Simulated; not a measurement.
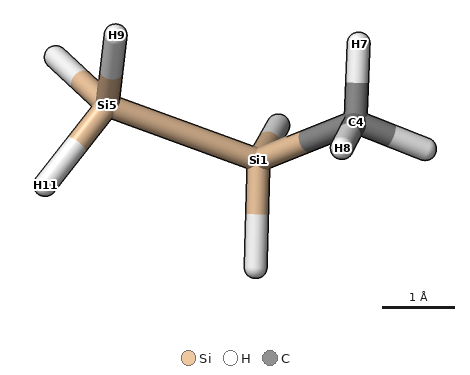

**Figure 1.** The starting structure (stick view, seen at a tilt; atoms are numbered from 1 in the order of the input). Bond lengths as drawn: C–H 1.09 Å, C–Si 1.87 Å, H–Si 1.49 Å and Si–Si 2.35 Å.

## Run report: CH8Si2, geometry relaxation (part 1 of 2)

The run: geometry relaxation of CH8Si2. Method and program: RKS PBE0-D4/def2-TZVP.

Figures and captions count atoms from 1; the log counts them from 0 in places.

**Log**
```
Functional definition: PBE0
  name "PBE0"
  cite "Adamo & Barone, J. Chem. Phys. 110, 6158 (1999) doi:10.1063/1.478522"
  cite "Perdew, Burke & Ernzerhof, Phys. Rev. Lett. 77, 3865 (1996) doi:10.1103/PhysRevLett.77.3865"
  parent pbe
  parameter a = 0.25
  parameter kappa = 0.804
  parameter beta = 0.06672455060314922
  exchange = (1 - a)*pbe_x(kappa = kappa, mu = beta*pi^2/3) + a*exact_x
  correlation = pbe_c(beta = beta)
1068 factors; their error is unknown
mean field evaluation 1: about -16910.3763 eV, gradient 4.7e1 eV
mean field evaluation 2: about -16908.4248 eV, gradient 5.1e1 eV
mean field evaluation 4: about -16915.3381 eV, gradient 1.2e0 eV
mean field evaluation 8: about -16915.4045 eV, gradient 2.3e-1 eV
mean field evaluation 16: about -16915.4045 eV, gradient 1.8e-5 eV
mean field -16915.40454821 eV, -621.6296514737 hartree, gradient 1.8e-5 eV, S^2 0.000000; 0 other end points of the search recorded, 0 dependent functions left out
the calculation of the forces begins
reference -16915.40458391 eV, -621.6296527857 hartree; 21, 21 occupied and 132, 132 virtual orbitals, 1068 factors
relax step   1: F+E_penalty+E_count = -16915.57783401 eV  Δ(F+E_penalty+E_count) = +0.000e0 eV  max|allowed force component| = 2.050e-1 eV/Å  Δτ_max = 0.0000 Å  (25 SCF iters, accepted)
these checks for a lower state are left out or cut short: starts, cluster_reference, orbital_swaps, neighbouring_geometries, increment
1068 factors; their error is unknown
mean field -16915.40784694 eV, -621.6297726997 hartree, gradient 2.3e-5 eV, S^2 0.000000; 0 other end points of the search recorded, 0 dependent functions left out
[... from here on the field's lines of each further geometry are left out, up to the last ...]
relax step   2: F+E_penalty+E_count = -16915.58136444 eV  Δ(F+E_penalty+E_count) = -3.530e-3 eV  max|allowed force component| = 2.918e-2 eV/Å  Δτ_max = 0.0246 Å  (28 SCF iters, accepted)
relax step   3: F+E_penalty+E_count = -16915.58202651 eV  Δ(F+E_penalty+E_count) = -6.621e-4 eV  max|allowed force component| = 1.429e-2 eV/Å  Δτ_max = 0.0114 Å  (29 SCF iters, accepted)
relax step   4: F+E_penalty+E_count = -16915.58654309 eV  Δ(F+E_penalty+E_count) = -4.517e-3 eV  max|allowed force component| = 1.325e-2 eV/Å  Δτ_max = 0.1174 Å  (26 SCF iters, accepted)
relax step   5: F+E_penalty+E_count = -16915.58707147 eV  Δ(F+E_penalty+E_count) = -5.284e-4 eV  max|allowed force component| = 1.558e-2 eV/Å  Δτ_max = 0.0123 Å  (28 SCF iters, accepted)
relax step   6: F+E_penalty+E_count = -16915.59434621 eV  Δ(F+E_penalty+E_count) = -7.275e-3 eV  max|allowed force component| = 6.354e-2 eV/Å  Δτ_max = 0.1480 Å  (25 SCF iters, accepted)
relax step   7: F+E_penalty+E_count = -16915.59753098 eV  Δ(F+E_penalty+E_count) = -3.185e-3 eV  max|allowed force component| = 1.253e-1 eV/Å  Δτ_max = 0.0822 Å  (27 SCF iters, accepted)
relax step   8: F+E_penalty+E_count = -16915.60044326 eV  Δ(F+E_penalty+E_count) = -2.912e-3 eV  max|allowed force component| = 1.151e-1 eV/Å  Δτ_max = 0.0459 Å  (27 SCF iters, accepted)
relax step   9: F+E_penalty+E_count = -16915.60745340 eV  Δ(F+E_penalty+E_count) = -7.010e-3 eV  max|allowed force component| = 2.019e-1 eV/Å  Δτ_max = 0.1951 Å  (27 SCF iters, accepted)
relax step  10: F+E_penalty+E_count = -16915.61203986 eV  Δ(F+E_penalty+E_count) = -4.586e-3 eV  max|allowed force component| = 1.983e-1 eV/Å  Δτ_max = 0.0562 Å  (26 SCF iters, accepted)
relax step  11: F+E_penalty+E_count = -16915.61815124 eV  Δ(F+E_penalty+E_count) = -6.111e-3 eV  max|allowed force component| = 7.468e-3 eV/Å  Δτ_max = 0.0835 Å  (26 SCF iters, accepted)
relax step  12: F+E_penalty+E_count = -16915.61836403 eV  Δ(F+E_penalty+E_count) = -2.128e-4 eV  max|allowed force component| = 6.334e-2 eV/Å  Δτ_max = 0.0745 Å  (27 SCF iters, accepted)
relax step  13: F+E_penalty+E_count = -16915.62050563 eV  Δ(F+E_penalty+E_count) = -2.142e-3 eV  max|allowed force component| = 5.136e-2 eV/Å  Δτ_max = 0.0698 Å  (25 SCF iters, accepted)
relax step  14: F+E_penalty+E_count = -16915.62115905 eV  Δ(F+E_penalty+E_count) = -6.534e-4 eV  max|allowed force component| = 4.099e-2 eV/Å  Δτ_max = 0.0227 Å  (27 SCF iters, accepted)
relax step  15: F+E_penalty+E_count = -16915.62131338 eV  Δ(F+E_penalty+E_count) = -1.543e-4 eV  max|allowed force component| = 2.347e-2 eV/Å  Δτ_max = 0.0233 Å  (26 SCF iters, accepted)
relax step  16: F+E_penalty+E_count = -16915.62135308 eV  Δ(F+E_penalty+E_count) = -3.970e-5 eV  max|allowed force component| = 6.723e-3 eV/Å  Δτ_max = 0.0121 Å  (27 SCF iters, accepted)
the calculation of the forces begins
reference -16915.44775169 eV, -621.6312391723 hartree; 21, 21 occupied and 132, 132 virtual orbitals, 1068 factors
relax step  17: F+E_penalty+E_count = -16915.62136071 eV  Δ(F+E_penalty+E_count) = -7.629e-6 eV  max|allowed force component| = 1.262e-3 eV/Å  Δτ_max = 0.0045 Å  (22 SCF iters, accepted)
1068 factors; their error is unknown
mean field evaluation 128: about -16915.3874 eV, gradient 2.3e-1 eV
```

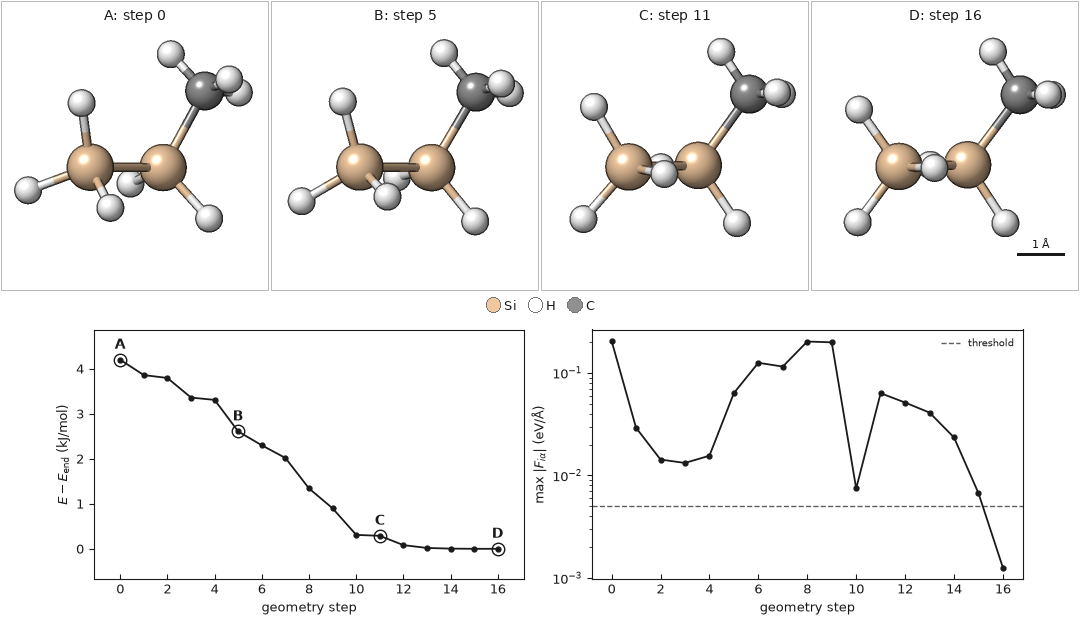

**Figure 2.** Frames of the relaxation (ball-and-stick view, seen at a tilt) above the curves, on which the letters mark them (the first geometry is step 0 here and step 1 in the log).

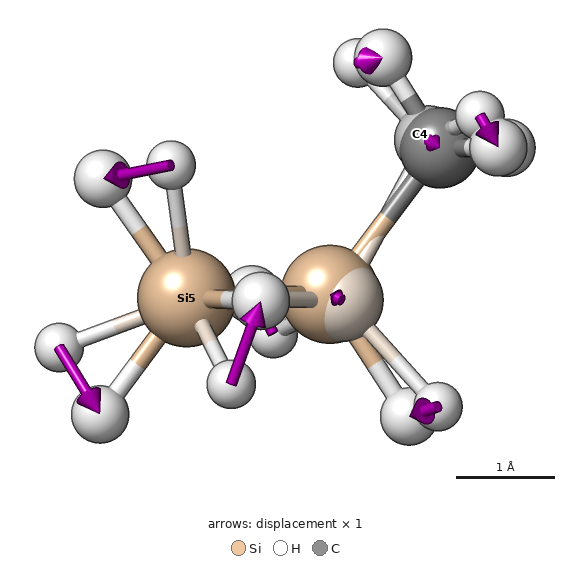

**Figure 3.** Start (faint) and end (solid) with the displacements as pink arrows, at true length (ball-and-stick view, seen at a tilt). The two geometries are laid on each other by the best rigid fit. The energy falls by 4.20 kJ/mol in 16 geometry steps. Largest force component: 0.21 eV/Å at the start, 0.0013 eV/Å at the end. The largest moves after the best rigid fit, 0.91 Å, are those of H9 and H11. By element the largest moves are H 0.91 Å, C 0.18 Å, Si 0.16 Å. Among the contacts that change: Si1–Si5 2.346 → 2.341 Å. (Atoms are counted from 1 in the order of the input.)

```
mean field -16915.44771595 eV, -621.6312378588 hartree, gradient 1.8e-5 eV, S^2 0.000000; 1 other end points of the search recorded, 0 dependent functions left out
the calculation of the forces begins
reference -16915.44775169 eV, -621.6312391723 hartree; 21, 21 occupied and 132, 132 virtual orbitals, 1068 factors
Total energy: -16915.62139645 eV, -621.6376204995 hartree
Atom 0 at    -0.866970     0.381318     0.632947 Å, force     0.001186    -0.001222    -0.000105 eV/Å
Atom 1 at    -2.001051     1.290013     0.965151 Å, force    -0.000366     0.000512    -0.001024 eV/Å
Atom 2 at    -1.355621    -1.018120     0.790979 Å, force    -0.000635    -0.000565     0.000699 eV/Å
Atom 3 at     0.575874     0.697740     1.790480 Å, force     0.000660     0.000877     0.000447 eV/Å
Atom 4 at    -0.264693     0.718093    -1.603705 Å, force    -0.000786     0.000665     0.000374 eV/Å
Atom 5 at     0.278460     0.540607     2.829677 Å, force     0.001157    -0.000231    -0.000802 eV/Å
Atom 6 at     1.406329     0.024165     1.567997 Å, force    -0.000778     0.000693     0.000137 eV/Å
Atom 7 at     0.935113     1.724296     1.690321 Å, force    -0.000494    -0.001262     0.000705 eV/Å
Atom 8 at     0.844986    -0.197574    -1.989736 Å, force    -0.000481    -0.000192     0.000884 eV/Å
Atom 9 at    -1.416718     0.466787    -2.511859 Å, force     0.000774     0.000377    -0.000332 eV/Å
Atom 10 at     0.200874     2.117479    -1.812895 Å, force    -0.000237     0.000348    -0.000983 eV/Å
Dipole moment:     0.111942     0.019325     0.158119 e Å
```

**Trajectory as extended XYZ (Å, eV, eV/Å), 17 frames, from step=1 to step=17**
```
11
Properties=species:S:1:pos:R:3:forces:R:3 step=1 energy=-16915.57783
Si   -0.8833    0.5465    0.6537   -0.1753   0.1125   0.0457
H    -1.7677    1.6933    1.0170    0.0256  -0.0204  -0.0219
H    -1.7046   -0.6873    0.8153    0.0532  -0.0221   0.0050
C     0.6062    0.5043    1.7886   -0.0408  -0.0004  -0.0107
Si   -0.2685    0.7629   -1.6001   -0.0019   0.0324  -0.2050
H     0.2951    0.4200    2.8323    0.0128  -0.0297  -0.0107
H     1.2301   -0.3548    1.5371    0.0875   0.0044   0.0565
H     1.2020    1.4136    1.6833    0.0181  -0.0348  -0.0198
H     1.2030    0.6043   -1.7753    0.0013  -0.0295   0.0403
H    -0.9417   -0.2580   -2.4528    0.0162   0.0001   0.0520
H    -0.6339    2.1000   -2.1497    0.0034  -0.0125   0.0687
11
Properties=species:S:1:pos:R:3:forces:R:3 step=2 energy=-16915.58136
Si   -0.8927    0.5565    0.6505   -0.0269  -0.0249  -0.0276
H    -1.7761    1.7030    1.0106    0.0130  -0.0217   0.0078
H    -1.6925   -0.6911    0.8116   -0.0030   0.0067   0.0122
C     0.6038    0.5034    1.7792   -0.0171   0.0284   0.0138
Si   -0.2683    0.7630   -1.6064   -0.0194   0.0145   0.0055
H     0.2958    0.4127    2.8231    0.0091  -0.0061   0.0071
H     1.2401   -0.3490    1.5325    0.0093   0.0019   0.0027
H     1.1984    1.4135    1.6766    0.0172  -0.0007   0.0018
H     1.2046    0.5887   -1.7564   -0.0144  -0.0002  -0.0020
H    -0.9438   -0.2663   -2.4446    0.0079   0.0292  -0.0027
H    -0.6327    2.1104   -2.1274    0.0244  -0.0270  -0.0186
11
Properties=species:S:1:pos:R:3:forces:R:3 step=3 energy=-16915.58203
Si   -0.8931    0.5523    0.6505   -0.0143  -0.0025  -0.0123
H    -1.7760    1.6973    1.0135    0.0000  -0.0080   0.0061
H    -1.6933   -0.6941    0.8169    0.0033   0.0004  -0.0007
C     0.6034    0.5044    1.7809   -0.0023   0.0134  -0.0009
Si   -0.2704    0.7652   -1.6079   -0.0063  -0.0019   0.0074
H     0.2964    0.4149    2.8252    0.0003  -0.0020   0.0022
H     1.2416   -0.3475    1.5370    0.0061  -0.0003   0.0005
H     1.1986    1.4140    1.6767    0.0067   0.0024   0.0005
H     1.2016    0.5866   -1.7570   -0.0037  -0.0059   0.0010
H    -0.9465   -0.2593   -2.4499   -0.0010   0.0104  -0.0042
H    -0.6258    2.1109   -2.1365    0.0113  -0.0061   0.0005
11
Properties=species:S:1:pos:R:3:forces:R:3 step=4 energy=-16915.58654
Si   -0.8960    0.5304    0.6493   -0.0029  -0.0001   0.0007
H    -1.8170    1.6448    1.0112   -0.0049  -0.0033   0.0019
H    -1.6539   -0.7418    0.8145    0.0020  -0.0093   0.0008
C     0.6018    0.5308    1.7795    0.0122  -0.0002  -0.0124
Si   -0.2705    0.7601   -1.6041   -0.0060   0.0015  -0.0084
H     0.2997    0.4363    2.8245   -0.0041  -0.0004   0.0088
H     1.2619   -0.3053    1.5369   -0.0018   0.0114   0.0053
H     1.1739    1.4548    1.6712   -0.0015   0.0021   0.0005
H     1.1825    0.4742   -1.7656    0.0074  -0.0133   0.0010
H    -1.0247   -0.1823   -2.4743   -0.0107   0.0020  -0.0033
H    -0.5212    2.1429   -2.0939    0.0103   0.0096   0.0049
11
Properties=species:S:1:pos:R:3:forces:R:3 step=5 energy=-16915.58707
Si   -0.8972    0.5276    0.6489    0.0106   0.0011   0.0031
H    -1.8199    1.6394    1.0133   -0.0095  -0.0010  -0.0007
H    -1.6516   -0.7468    0.8162    0.0063  -0.0047  -0.0043
C     0.6015    0.5334    1.7791    0.0156  -0.0062  -0.0109
Si   -0.2715    0.7602   -1.6056    0.0031  -0.0041   0.0040
H     0.3000    0.4367    2.8243   -0.0061   0.0044   0.0030
H     1.2662   -0.2994    1.5375   -0.0077   0.0073  -0.0010
H     1.1707    1.4592    1.6716   -0.0082   0.0059   0.0008
H     1.1800    0.4628   -1.7645   -0.0039  -0.0119  -0.0018
H    -1.0324   -0.1747   -2.4783   -0.0089   0.0052  -0.0022
H    -0.5094    2.1465   -2.0931    0.0086   0.0040   0.0099
```

Cost: the PBE0-D4/def2-TZVP relaxation behind this (11 atoms in its input) took 18 s (wall time) on 8 threads of Intel Xeon Platinum 8259CL. The command was `dft run in.yaml --threads 8 --pin off --events-out ev --progress --plain --max-ram 19148MiB`. The host was shared with other jobs. The program was a development build.
